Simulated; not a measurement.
# C₂H₇GeNO: single points with varied inputs

Aim: run C₂H₇GeNO under a spread of inputs, and see what each costs and gives.

The runs use an electronic-structure code, Gaussian basis; the settings change from run to run.

### 1 The geometry

The geometry comes from an earlier relaxation with PBE0-D4 in a triple-zeta def2 set; it is a stationary point, not always the lowest conformer.

SMILES `C[N](C)[Ge][OH]`, 12 atoms, charge 0, spin multiplicity 1.

Atoms are counted from 1 here; the program's logs count them from 0.

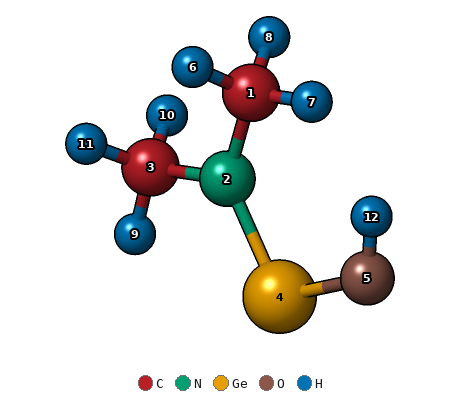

The structure; carbon red, nitrogen teal, germanium amber, oxygen brown, hydrogen blue; atoms are numbered from 1 in the order of the file.

### 2 PBE/def2-TZVPP

Set apart from the defaults: atoms shaken by 0.15 Å.

Contents of in.yaml:

```yaml
crystal:
  periodic: [false, false, false]
  atoms:
    - {symbol: C, position_ang: [-0.816504, 0.208837, 0.875835]}
    - {symbol: N, position_ang: [0.139007, -0.030150, -0.201023]}
    - {symbol: C, position_ang: [0.779658, -1.621241, 0.183044]}
    - {symbol: Ge, position_ang: [0.458656, 0.330840, -1.786504]}
    - {symbol: O, position_ang: [-0.291756, 1.874902, -1.833496]}
    - {symbol: H, position_ang: [-0.058481, 1.063311, 1.692438]}
    - {symbol: H, position_ang: [-0.603687, 1.414516, 0.473679]}
    - {symbol: H, position_ang: [-1.228406, -0.122825, 1.238493]}
    - {symbol: H, position_ang: [1.353370, -1.843120, -0.408046]}
    - {symbol: H, position_ang: [-0.299301, -2.074411, 0.442296]}
    - {symbol: H, position_ang: [1.233675, -1.465290, 1.028919]}
    - {symbol: H, position_ang: [-0.672561, 2.287556, -1.075219]}
basis:
  gaussian: {orbitals: def2-TZVPP}
hamiltonian: {xc: {name: PBE}}
```

Run with:

```sh
$ dft run in.yaml --threads 4 --pin off --events-out ev --progress --plain --max-ram 10444MiB
```

Log:

```text
Functional definition: PBE
  name "PBE"
  cite "Perdew, Burke & Ernzerhof, Phys. Rev. Lett. 77, 3865 (1996) doi:10.1103/PhysRevLett.77.3865"
  parent pbe
  parameter kappa = 0.804
  parameter beta = 0.06672455060314922
  exchange = pbe_x(kappa = kappa, mu = beta*pi^2/3)
  correlation = pbe_c(beta = beta)
1437 factors; their error is unknown
mean field evaluation 1: about -62187.8872 eV, gradient 1.1e2 eV
mean field evaluation 2: about -62101.6405 eV, gradient 2.1e2 eV
mean field evaluation 4: about -62210.8678 eV, gradient 4.1e1 eV
mean field evaluation 8: about -62214.3262 eV, gradient 4.9e-1 eV
mean field evaluation 16: about -62214.3012 eV, gradient 2.6e-3 eV
mean field -62214.30118566 eV, -2286.3333982050 hartree, gradient 1.7e-5 eV, S^2 0.000000; 0 other end points of the search recorded, 0 dependent functions left out
reference -62214.30122433 eV, -2286.3333996261 hartree; 33, 33 occupied and 237, 237 virtual orbitals, 1437 factors
Total energy: -62214.30122433 eV, -2286.3333996261 hartree
```

Run time: 1.4 s. Hardware: 4 threads of Intel Xeon 6975P-C, shared host; peak memory 0.38 GiB.

### 3 r2SCAN/cc-pVTZ-DK

Options: rVV10 dispersion, relativity set to scalar.

Contents of in.yaml:

```yaml
crystal:
  periodic: [false, false, false]
  atoms:
    - {symbol: C, position_ang: [-0.540752, 0.492461, 0.835465]}
    - {symbol: N, position_ang: [0.159405, -0.194068, -0.214467]}
    - {symbol: C, position_ang: [0.640219, -1.492081, 0.192145]}
    - {symbol: Ge, position_ang: [0.515003, 0.342312, -1.940222]}
    - {symbol: O, position_ang: [-0.206489, 1.983134, -1.973517]}
    - {symbol: H, position_ang: [0.113933, 0.692566, 1.694691]}
    - {symbol: H, position_ang: [-0.940733, 1.450386, 0.497146]}
    - {symbol: H, position_ang: [-1.390020, -0.100764, 1.200722]}
    - {symbol: H, position_ang: [1.162009, -1.980069, -0.636303]}
    - {symbol: H, position_ang: [-0.183495, -2.148003, 0.504743]}
    - {symbol: H, position_ang: [1.341874, -1.418410, 1.034051]}
    - {symbol: H, position_ang: [-0.593852, 2.317436, -1.160454]}
basis:
  gaussian: {orbitals: cc-pVTZ-DK}
hamiltonian: {xc: {name: r2SCAN}, dispersion: rvv10, pseudopotentials: {relativity: scalar}}
```

Same command.

Log, cut to the lines that bear on the results:

```text
Functional definition: r2SCAN+rVV10
  name "r2SCAN+rVV10"
  cite "Furness, Kaplan, Ning, Perdew & Sun, J. Phys. Chem. Lett. 11, 8208 (2020) doi:10.1021/acs.jpclett.0c02405"
  cite "Furness, Kaplan, Ning, Perdew & Sun, J. Phys. Chem. Lett. 11, 9248 (2020) doi:10.1021/acs.jpclett.0c03077"
  cite "Vydrov & Van Voorhis, J. Chem. Phys. 133, 244103 (2010) doi:10.1063/1.3521275"
  cite "Sabatini, Gorni & de Gironcoli, Phys. Rev. B 87, 041108(R) (2013) doi:10.1103/PhysRevB.87.041108"
  cite "Ning et al., Phys. Rev. B 106, 075422 (2022) doi:10.1103/PhysRevB.106.075422"
  parent "r2scan"
[...]
1468 factors; their error is unknown
[...]
mean field -62836.60997435 eV, -2309.2028243733 hartree, gradient 3.9e-5 eV, S^2 0.000000; 0 other end points of the search recorded, 0 dependent functions left out
reference -62836.60998668 eV, -2309.2028248265 hartree; 33, 33 occupied and 228, 228 virtual orbitals, 1468 factors
Total energy: -62836.60998668 eV, -2309.2028248265 hartree
Relativity: scalar
```

Wall time 3.4 s (4 threads of Intel Xeon 6975P-C, shared host); peak memory 0.44 GiB.

### 4 HSE06/def2-TZVP

Set apart from the defaults: the search for lower states set to light.

Changes to in.yaml since step 3:

```diff
@@ -16,3 +16,5 @@
 basis:
-  gaussian: {orbitals: cc-pVTZ-DK}
-hamiltonian: {xc: {name: r2SCAN}, dispersion: rvv10, pseudopotentials: {relativity: scalar}}
+  gaussian: {orbitals: def2-TZVP}
+hamiltonian: {xc: {name: HSE06}}
+scf: {lower_state_search: light}
+output: {forces: true}
```

Launched as before.

Log, cut to the lines that bear on the results:

```text
Functional definition: HSE06
  name "HSE06"
  cite "Heyd, Scuseria & Ernzerhof, J. Chem. Phys. 118, 8207 (2003) doi:10.1063/1.1564060"
  cite "Krukau, Vydrov, Izmaylov & Scuseria, J. Chem. Phys. 125, 224106 (2006) doi:10.1063/1.2404663"
  cite "Heyd & Scuseria, J. Chem. Phys. 120, 7274 (2004) doi:10.1063/1.1668634"
  cite "Ernzerhof & Perdew, J. Chem. Phys. 109, 3313 (1998) doi:10.1063/1.476928"
  cite "Perdew, Burke & Ernzerhof, Phys. Rev. Lett. 77, 3865 (1996) doi:10.1103/PhysRevLett.77.3865"
  parent pbe
[...]
  # The whole range is PBE's own exchange, as in plane waves. The composition of these papers is wPBEh.
[...]
1375 factors; their error is unknown
100 factors; integrals over basis functions are off by at most 3.4e-7 eV
[...]
Atom 2 at     0.640219    -1.492081     0.192145 Å, force     0.004139    -0.010713     0.001794 eV/Å
Atom 3 at     0.515003     0.342312    -1.940222 Å, force     0.009913     0.003046    -0.031408 eV/Å
Atom 4 at    -0.206489     1.983134    -1.973517 Å, force    -0.000231     0.015067    -0.021143 eV/Å
Atom 5 at     0.113933     0.692566     1.694691 Å, force     0.001621     0.001588     0.008740 eV/Å
Atom 6 at    -0.940733     1.450386     0.497146 Å, force    -0.002909     0.004729     0.000782 eV/Å
Atom 7 at    -1.390020    -0.100764     1.200722 Å, force    -0.006456    -0.002679     0.006007 eV/Å
Atom 8 at     1.162009    -1.980069    -0.636303 Å, force     0.002818    -0.003452    -0.003155 eV/Å
Atom 9 at    -0.183495    -2.148003     0.504743 Å, force    -0.003541    -0.006424     0.003433 eV/Å
Atom 10 at     1.341874    -1.418410     1.034051 Å, force     0.004450    -0.002432     0.006058 eV/Å
Atom 11 at    -0.593852     2.317436    -1.160454 Å, force    -0.004025     0.005055     0.006688 eV/Å
Dipole moment:    -0.074264    -0.214293     0.528178 e Å
```

Run time: 2.6 s. Hardware: 4 threads of Intel Xeon 6975P-C, shared host; peak memory 0.65 GiB.

Largest force 0.033 eV/Å, dipole 2.76 D.

### 5 PBEsol/def2-SVPD

Options: D3(BJ) with three-body dispersion.

Changes to in.yaml since step 4:

```diff
@@ -16,5 +16,4 @@
 basis:
-  gaussian: {orbitals: def2-TZVP}
-hamiltonian: {xc: {name: HSE06}}
-scf: {lower_state_search: light}
+  gaussian: {orbitals: def2-SVPD}
+hamiltonian: {xc: {name: PBEsol}, dispersion: d3bjatm}
 output: {forces: true}
```

Same command.

Log, cut to the lines that bear on the results:

```text
Functional definition: PBEsol
  name "PBEsol"
  cite "Perdew et al., Phys. Rev. Lett. 100, 136406 (2008) doi:10.1103/PhysRevLett.100.136406"
  cite "Perdew, Burke & Ernzerhof, Phys. Rev. Lett. 77, 3865 (1996) doi:10.1103/PhysRevLett.77.3865"
  parent pbesol
[...]
1555 factors; their error is unknown
[...]
mean field -62155.23945902 eV, -2284.1629197845 hartree, gradient 4.7e-5 eV, S^2 0.000000; 0 other end points of the search recorded, 0 dependent functions left out
[...]
reference -62155.23950566 eV, -2284.1629214986 hartree; 33, 33 occupied and 144, 144 virtual orbitals, 1555 factors
Total energy: -62155.34496490 eV, -2284.1667970542 hartree
Atom 0 at    -0.540752     0.492461     0.835465 Å, force     0.254162    -0.205978    -0.407513 eV/Å
Atom 1 at     0.159405    -0.194068    -0.214467 Å, force    -0.051538    -0.065134     0.230096 eV/Å
Atom 2 at     0.640219    -1.492081     0.192145 Å, force    -0.140715     0.419199    -0.174284 eV/Å
Atom 3 at     0.515003     0.342312    -1.940222 Å, force     0.293189    -0.419674    -0.305960 eV/Å
Atom 4 at    -0.206489     1.983134    -1.973517 Å, force     0.107808     0.174144    -0.626007 eV/Å
Atom 5 at     0.113933     0.692566     1.694691 Å, force     0.334294     0.097273     0.451920 eV/Å
Atom 6 at    -0.940733     1.450386     0.497146 Å, force    -0.217034     0.564257    -0.225012 eV/Å
Atom 7 at    -1.390020    -0.100764     1.200722 Å, force    -0.439247    -0.308620     0.197781 eV/Å
Atom 8 at     1.162009    -1.980069    -0.636303 Å, force     0.281157    -0.261144    -0.446511 eV/Å
Atom 9 at    -0.183495    -2.148003     0.504743 Å, force    -0.427830    -0.339883     0.169171 eV/Å
Atom 10 at     1.341874    -1.418410     1.034051 Å, force     0.359771     0.036984     0.440792 eV/Å
Atom 11 at    -0.593852     2.317436    -1.160454 Å, force    -0.354016     0.308576     0.695528 eV/Å
Dipole moment:    -0.081683    -0.228677     0.567710 e Å
```

Run time: 1.2 s. Hardware: 4 threads of Intel Xeon 6975P-C, shared host; peak memory 0.25 GiB.

Largest force 0.839 eV/Å, dipole 2.97 D.

### 6 MP2/cc-pVDZ

Options: unrestricted orbitals, high accuracy.

Changes to in.yaml since step 5:

```diff
@@ -16,4 +16,7 @@
 basis:
-  gaussian: {orbitals: def2-SVPD}
-hamiltonian: {xc: {name: PBEsol}, dispersion: d3bjatm}
+  gaussian: {orbitals: cc-pVDZ}
+magnetization: {spin_polarized: true, initial_magnetization: 0}
+hamiltonian: {xc: {name: HF}}
+correlation: {method: mp2}
+accuracy: high
 output: {forces: true}
```

Same command.

Log, cut to the lines that bear on the results:

```text
Functional definition: HF
  name "HF"
  cite "Fock, Z. Phys. 61, 126 (1930) doi:10.1007/BF01340294"
  parent pbe
[...]
2838 factors; integrals over basis functions are off by at most 4.8e-9 eV
[...]
mean field -62164.01143159 eV, -2284.4852838306 hartree, gradient 4.8e-8 eV, S^2 0.000000; 2 other end points of the search recorded, 0 dependent functions left out
13 core orbitals not correlated: weight in the atoms' cores, before any rotation towards them, 1.000 or more for the frozen orbitals, at most 0.000 for the correlated occupied ones
reference -62164.01143159 eV, -2284.4852838306 hartree; 20, 20 occupied and 85, 85 virtual orbitals, 2838 factors
second order -20.44652552 eV of doubles, -0.00000000 eV of singles
[...]
Total energy: -62184.45795711 eV, -2285.2366797841 hartree
Atom 0 at    -0.540752     0.492461     0.835465 Å, force    -0.093117     0.076326     0.174082 eV/Å
[...]
Atom 2 at     0.640219    -1.492081     0.192145 Å, force     0.051314    -0.170924     0.085392 eV/Å
Atom 3 at     0.515003     0.342312    -1.940222 Å, force     0.178757    -0.189005    -0.270186 eV/Å
Atom 4 at    -0.206489     1.983134    -1.973517 Å, force     0.004603     0.269137    -0.425563 eV/Å
Atom 5 at     0.113933     0.692566     1.694691 Å, force     0.204510     0.055529     0.275051 eV/Å
Atom 6 at    -0.940733     1.450386     0.497146 Å, force    -0.108003     0.298001    -0.148089 eV/Å
Atom 7 at    -1.390020    -0.100764     1.200722 Å, force    -0.260387    -0.192287     0.118326 eV/Å
Atom 8 at     1.162009    -1.980069    -0.636303 Å, force     0.160152    -0.149962    -0.253662 eV/Å
Atom 9 at    -0.183495    -2.148003     0.504743 Å, force    -0.260761    -0.204330     0.107406 eV/Å
Atom 10 at     1.341874    -1.418410     1.034051 Å, force     0.214654     0.024280     0.272633 eV/Å
Atom 11 at    -0.593852     2.317436    -1.160454 Å, force    -0.150041     0.100956     0.359336 eV/Å
Dipole moment:    -0.104892    -0.172744     0.565150 e Å
```

Wall time 8 s (4 threads of Intel Xeon 6975P-C, shared host); peak memory 0.92 GiB.

Largest force 0.504 eV/Å, dipole 2.88 D, ⟨S²⟩ 0.000.

(Continued in part 2 of 2.)
